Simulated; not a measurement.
**Si: a listed cell, distorted in several ways**

Aim: see how energy, forces, stress and gap of Si answer to swapped elements, distortions that keep the symmetry. Nothing is relaxed unless a step says so.

Method: DFT PBEsol, scalar-relativistic, plane waves, PAW.

### 1 Starting point

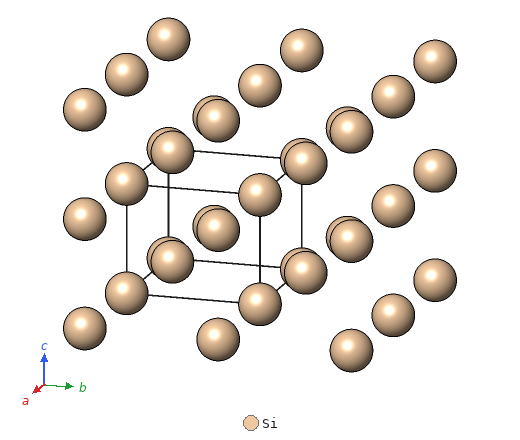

Start, viewed slightly off an axis; silicon light orange. 2×2×2 cells are drawn. Atoms on the faces are drawn again on the opposite ones. The cell drawn here is the conventional one.

Coordinates:

```
Si
1.0
    -1.62691    1.62691    1.32033
     1.62691   -1.62691    1.32033
     1.62691    1.62691   -1.32033
Si
1
Cartesian
  0.0000 0.0000 0.0000
```

The structure comes from the Materials Project (structure only).

### 2 Substitution of an element, cell strained: Si → Ge, first probe

Against the listed cell: Ge takes all sites of Si, and lengths are scaled by 1.049 as a first guess of the size; strain xx, yy, zz, yz, xz, xy = -0.8, -0.8, -6.8, +0.0, +0.0, +0.0 %.

Input file input.yaml:

```yaml
crystal:
  lattice:
    - [-1.6928742824, 1.6928742824, 1.2907857211]
    - [1.6928742824, -1.6928742824, 1.2907857211]
    - [1.6928742824, 1.6928742824, -1.2907857211]
  atoms:
    - { symbol: Ge, position: [0.0, 0.0, 0.0] }
basis:
  ecutwfc: 420
kpoints:
  mp_grid: { grid: [8, 8, 8] }
hamiltonian:
  xc: pbesol
scf:
  occupations: { method: gaussian, width: 0.1 }
output:
  forces: true
  stress: true
  eigenvalues: true
```

The run is started by

```console
dft run input.yaml --threads 1 --pin off --max-ram 1331MiB --backend cpu --events-out ev --progress --plain --runs-dir out
```

What it wrote, cut to the lines that bear on the results:

```text
[...]
SCF converged after 6 iterations
Free energy (F): -4253.003353 eV
[...]
E sigma→0 (E₀):  -4253.002893 eV
Entropy (-TS):   -0.000922 eV (-0.922 meV/atom)
Fermi energy:    15.161696 eV
[...]
--- Forces (eV/Å), atoms counted from 1 ---
  atom   1  Ge    -0.00000000     0.00000000     0.00000000
[...]
--- Stress (GPa, compression-positive) ---
       20.525235      -0.000000      -0.000000
       -0.000000      20.525235       0.000000
        0.000000      -0.000000      41.061095
  P = ⅓ Tr σ = 27.3705 GPa (273.705 kbar)
--- Band table (eV; the first three rows and the last of 59) ---
  k-point 0: bands = ["-9.9289", "-9.8905", "-9.7827", "-9.7827", "-9.6637", "-0.4773", "24.1916", "24.1916", "27.2832", "29.5581", "30.2764"]
[...]
```

Run time: 1 s. Hardware: 1 thread of an Arm CPU, shared host; peak memory 0.25 GiB.

### 3 Substitution of an element, cell strained: Si → Ge

Changes to input.yaml since step 2:

```diff
@@ -10,3 +10,3 @@
 kpoints:
-  mp_grid: { grid: [8, 8, 8] }
+  mp_grid: { grid: [20, 20, 20] }
 hamiltonian:
```

The run is started by

```console
dft run input.yaml --threads 1 --pin off --max-ram 1331MiB --backend cpu --events-out ev --progress --plain --runs-dir out
```

What it wrote, cut to the lines that bear on the results:

```text
Warning: RAYON_NUM_THREADS=1 ignored (pool sized by the plan → 1); use --threads N
[...]
Pseudopotentials: kind: paw
Pseudopotential: Ge, paw, valence charge 14, recommended cutoff 420 eV (normal), Ge.paw
Functional definition: PBEsol
[...]
Crystal: 1 atoms, lattice volume = 14.797 Å³
Basis set: ecut = 420 eV, 293 PW (Γ), exchange–correlation on 40×40×40 points (8 copies of the dense FFT grid, shifted against one another)
Bands: 11, of which v1, the nominal top of the filled ones, is band 7 counted from 1 (6 counted from 0)
Symmetry: 16 space group operations
Space group: I4/mmm (ITA 139), of the structure as read, at distance tolerance 2.5e-5 Å
k-points: 641 of 8000
[...]
SCF iter   1: F=—  HF=-4252.947435 eV  |F-HF|=—  |Δ(HF+E_count)|=         —  Δρ=2.57e-3  dr2=6.11e-4  ethr=1.77e-3  ⟨swp⟩=5.0  Hψ=37883  notcnv=0
[...]
SCF iter   6: F=-4252.946901 eV  HF=-4252.946901 eV  |F-HF|=5.95e-9  |Δ(HF+E_count)|=   1.58e-8  Δρ=8.08e-6  dr2=4.09e-9  ethr=1.61e-10  ⟨swp⟩=2.5  Hψ=22615  notcnv=0
[...]
SCF converged after 6 iterations
Free energy (F): -4252.946901 eV
[...]
E sigma→0 (E₀):  -4252.945901 eV
Entropy (-TS):   -0.001999 eV (-1.999 meV/atom)
Fermi energy:    15.118078 eV
[...]
--- Forces (eV/Å), atoms counted from 1 ---
  atom   1  Ge     0.00000000    -0.00000000     0.00000000
[...]
--- Stress (GPa, compression-positive) ---
       22.862880       0.000000      -0.000000
        0.000000      22.862880       0.000000
        0.000000       0.000000      38.135719
  P = ⅓ Tr σ = 27.9538 GPa (279.538 kbar)
--- Band table (eV; the first three rows and the last of 641) ---
  k-point 0: bands = ["-9.9255", "-9.8896", "-9.7810", "-9.7810", "-9.6603", "-0.4771", "24.1921", "24.1921", "27.2838", "29.5574", "30.2762"]
[...]
```

It took 8 s on 1 thread of an Arm CPU, shared host; peak memory 0.38 GiB.

### 4 Changing settings: occupations.method methfessel_paxton, occupations.width 0.001

Changes to input.yaml since step 3:

```diff
@@ -14,6 +14,6 @@
 scf:
-  occupations: { method: gaussian, width: 0.1 }
+  occupations: { method: methfessel_paxton, width: 0.001 }
 output:
   forces: true
+  eigenvalues: true
   stress: true
-  eigenvalues: true
```

The run is started by

```console
dft run input.yaml --threads 1 --pin off --max-ram 1331MiB --backend cpu --events-out ev --progress --plain --runs-dir out
```

What it wrote:

```text
Warning: RAYON_NUM_THREADS=1 ignored (pool sized by the plan → 1); use --threads N
Engine: dft, aarch64-unknown-linux-gnu
Pseudopotentials: kind: paw
Pseudopotential: Ge, paw, valence charge 14, recommended cutoff 420 eV (normal), Ge.paw
Functional definition: PBEsol
  exchange = pbesol_x
  correlation = pbesol_c
Crystal: 1 atoms, lattice volume = 14.797 Å³
Basis set: ecut = 420 eV, 293 PW (Γ), exchange–correlation on 40×40×40 points (8 copies of the dense FFT grid, shifted against one another)
Bands: 11, of which v1, the nominal top of the filled ones, is band 7 counted from 1 (6 counted from 0)
Symmetry: 16 space group operations
Space group: I4/mmm (ITA 139), of the structure as read, at distance tolerance 2.5e-5 Å
k-points: 641 of 8000
Non-local potential: Ge, projectors of the file, l = 0: 2, l = 1: 2, l = 2: 3, l = 3: 1
PAW form: soft (Blöchl's): semilocal exchange-correlation on the pseudo side does not see the compensation charge
PAW frozen core: Ge, regenerated for the run's functional, and the local potential with it (the file was generated under x = pbe(κ = 0.804, μ = 0.2195149727645171), c = pbe(β = 0.06672455060314922))
PAW one-centre angular grid: Ge, 590 points (default); XC on 64 Gauss nodes
Initial density: superposition of atomic densities (neutral atoms: chi_scale 0, normalization atom), corrected by the library's trained network
Initial wavefunctions: pseudopotential atomic-orbital guess
Functional: x = pbesol(κ = 0.804, μ = 0.12345679012345678), c = pbesol(β = 0.046)
SCF iter   1: F=—  HF=-4252.946423 eV  |F-HF|=—  |Δ(HF+E_count)|=         —  Δρ=2.61e-3  dr2=6.72e-4  ethr=1.77e-3  ⟨swp⟩=5.9  Hψ=39618  notcnv=0
preconditioner: auto → none  [insulator: Δε(μ)=0.007 eV  Ē_g=28.672 eV  σ=0.001 eV  W_gap=0.75  n_scr=4 (ndim 8)  ℏωp=36.1 eV  f_vac=0.000  D(μ)=2.87/eV (n_scr^D=54)  ε∞_Penn≈2.6]
SCF iter   2: F=—  HF=-4252.945853 eV  |F-HF|=—  |Δ(HF+E_count)|=   5.70e-4  S|Δr|=    0.00e0  Δρ=8.36e-4  dr2=5.77e-5  ethr=4.80e-6  ⟨swp⟩=2.1  Hψ=19075  notcnv=0  defer=162
SCF iter   3: F=—  HF=-4252.945854 eV  |F-HF|=—  |Δ(HF+E_count)|=   1.10e-6  S|Δr|=    0.00e0  Δρ=3.12e-4  dr2=5.37e-6  ethr=4.12e-7  ⟨swp⟩=2.0  Hψ=9304  notcnv=0  defer=162
SCF iter   4: F=—  HF=-4252.945856 eV  |F-HF|=—  |Δ(HF+E_count)|=   2.02e-6  S|Δr|=    0.00e0  Δρ=5.05e-5  dr2=1.36e-7  ethr=3.83e-8  ⟨swp⟩=2.1  Hψ=9566  notcnv=0  defer=162
SCF iter   5: F=-4252.945856 eV  HF=-4252.945856 eV  |F-HF|=9.15e-9  |Δ(HF+E_count)|=   5.15e-8  S|Δr|=    0.00e0  Δρ=9.56e-6  dr2=1.46e-8  ethr=7.14e-10  ⟨swp⟩=4.5  Hψ=21631  notcnv=0
SCF 1 converged in 5 iterations: F = -4252.945856 eV  dr2 = 1.46e-8
SCF converged after 5 iterations
Stability not checked: this state was not tested for a lower state beside it, because cold or Methfessel-Paxton smearing, or corrected tetrahedra, fill the levels in a way that the test cannot read (fill_not_monotonic; see scf.lower_state_search)
Free energy (F): -4252.945856 eV
Harris-Foulkes:  -4252.945856 eV  (|F-HF|=9.15e-9)
Internal energy: -4252.945855 eV  (E = F + TS)
E sigma→0 (E₀):  -4252.945856 eV
Entropy (-TS):   -0.000001 eV (-0.001 meV/atom)
Fermi energy:    15.094322 eV
--- Per-component energies (eV) ---
  E_band       = -62.305076
  E_kinetic    = 114.760502
  E_local      = -1939.099517  (includes V_loc(G=0)·N_el)
  E_nonlocal   = 418.474038
  E_hartree    = 859.725862
  E_xc         = -77.227786
  E_vxc        = -67.579817  (∫ρ·V_xc dr)
  E_paw        = -1976.486099  (= ΣΔE_a)
  E_vpaw       = -308.314621  (= ΣTr[D̂ρ^β])
  E_aug_tail   = 0.000329  (compensation charges beyond the density's cutoff)
  E_ewald      = -1654.011121
  E_core_change = 0.917936  (= ΣΔE_core)
  E_smearing   = -0.000001  (= −TS)
  E_closure    = -0.000000  (closes the sum)
  Σ components = -4252.945856   (vs F -4252.945856, Δ=0.00e0)
--- Forces (eV/Å), atoms counted from 1 ---
  atom   1  Ge     0.00000000     0.00000000     0.00000000
  max |Σ_I F_I| component: 2.00e-32 eV/Å
--- Stress (GPa, compression-positive) ---
       22.791662       0.000000       0.000000
        0.000000      22.791662       0.000000
        0.000000      -0.000000      38.018928
  P = ⅓ Tr σ = 27.8674 GPa (278.674 kbar)
--- Band table (eV; the first three rows and the last of 641) ---
  k-point 0: bands = ["-9.9263", "-9.8913", "-9.7824", "-9.7824", "-9.6611", "-0.4774", "24.1920", "24.1920", "27.2837", "29.5566", "30.2747"]
  k-point 1: bands = ["-9.9229", "-9.8927", "-9.7831", "-9.7784", "-9.6627", "-0.4114", "23.0297", "24.2509", "27.9534", "30.0108", "30.0742"]
  k-point 2: bands = ["-9.9136", "-9.8964", "-9.7850", "-9.7667", "-9.6674", "-0.2133", "20.9977", "24.4254", "28.5194", "29.3748", "31.4371"]
  k-point 640: bands = ["-10.0352", "-9.8992", "-9.6312", "-9.6312", "-9.5910", "11.4700", "12.0375", "12.0375", "17.5668", "20.7531", "24.8518"]
```

It took 7 s on 1 thread of an Arm CPU, shared host; peak memory 0.38 GiB.

```csv
run,ending,energy change,pressure (GPa),gap (eV),force (eV/Å),cycles,time
step 3,converged,0,28.0,0.00,0.00,6,8 s
variant,converged,0.0 meV/atom (σ→0),27.9,0.00,0.00,5,7 s
```

Changing the smearing leaves the energy as it was (0.0 meV/atom). Cost: 5 SCF cycles against 6.

### 5 A distortion that keeps the symmetry

What differs from the listed cell: strain xx, yy, zz, yz, xz, xy = +2.4, +2.4, +5.4, +0.0, +0.0, +0.0 %.

Input file input.yaml:

```yaml
crystal:
  lattice:
    - [-1.6661723873, 1.6661723873, 1.3917993048]
    - [1.6661723873, -1.6661723873, 1.3917993048]
    - [1.6661723873, 1.6661723873, -1.3917993048]
  atoms:
    - { symbol: Si, position: [0.0, 0.0, 0.0] }
basis:
  ecutwfc: 420
kpoints:
  mp_grid: { grid: [20, 20, 20] }
hamiltonian:
  xc: pbesol
scf:
  occupations: { method: gaussian, width: 0.1 }
output:
  forces: true
  stress: true
  eigenvalues: true
  populations: true
```

The run is started by

```console
dft run input.yaml --threads 1 --pin off --max-ram 1331MiB --backend cpu --events-out ev --progress --plain --runs-dir out
```

What it wrote, cut to the lines that bear on the results:

```text
Warning: RAYON_NUM_THREADS=1 ignored (pool sized by the plan → 1); use --threads N
[...]
Pseudopotentials: kind: paw
Pseudopotential: Si, paw, valence charge 4, recommended cutoff 420 eV (normal), Si.paw
Functional definition: PBEsol
[...]
Crystal: 1 atoms, lattice volume = 15.455 Å³
Basis set: ecut = 420 eV, 313 PW (Γ), exchange–correlation on 40×40×40 points (8 copies of the dense FFT grid, shifted against one another)
Bands: 6, of which v1, the nominal top of the filled ones, is band 2 counted from 1 (1 counted from 0)
Symmetry: 16 space group operations
Space group: I4/mmm (ITA 139), of the structure as read, at distance tolerance 2.5e-5 Å
k-points: 641 of 8000
[...]
SCF iter   1: F=—  HF=-621.100814 eV  |F-HF|=—  |Δ(HF+E_count)|=         —  Δρ=1.25e-3  dr2=1.29e-4  ethr=1.77e-3  ⟨swp⟩=5.1  Hψ=36202  notcnv=0
[...]
SCF iter   6: F=-621.100826 eV  HF=-621.100826 eV  |F-HF|=1.45e-10  |Δ(HF+E_count)|=   2.14e-9  Δρ=1.50e-6  dr2=3.23e-10  ethr=1.45e-10  ⟨swp⟩=2.5  Hψ=12296  notcnv=0
[...]
SCF converged after 6 iterations
Free energy (F): -621.100826 eV
[...]
E sigma→0 (E₀):  -621.099712 eV
Entropy (-TS):   -0.002227 eV (-2.227 meV/atom)
Fermi energy:    9.700691 eV
[...]
--- Forces (eV/Å), atoms counted from 1 ---
  atom   1  Si     0.00000000     0.00000000     0.00000000
[...]
--- Stress (GPa, compression-positive) ---
       -6.713511       0.000000       0.000000
        0.000000      -6.713511       0.000000
        0.000000       0.000000      -8.890909
  P = ⅓ Tr σ = -7.4393 GPa (-74.393 kbar)
--- Band table (eV; the first three rows and the last of 641) ---
  k-point 0: bands = ["-4.0843", "19.1944", "19.1944", "19.4535", "21.7603", "22.6608"]
[...]
--- Löwdin populations: 1 site ---
  site symbol       q [e]
     0     Si      3.9162
  spilling = 0.020942 (of n_electrons = 4.000000)
```

It took 6.2 s on 1 thread of an Arm CPU, shared host; peak memory 0.33 GiB.

Site by site:

```csv
atom,Löwdin electrons
Si1,3.92
```

(Continued in part 2 of 2.)
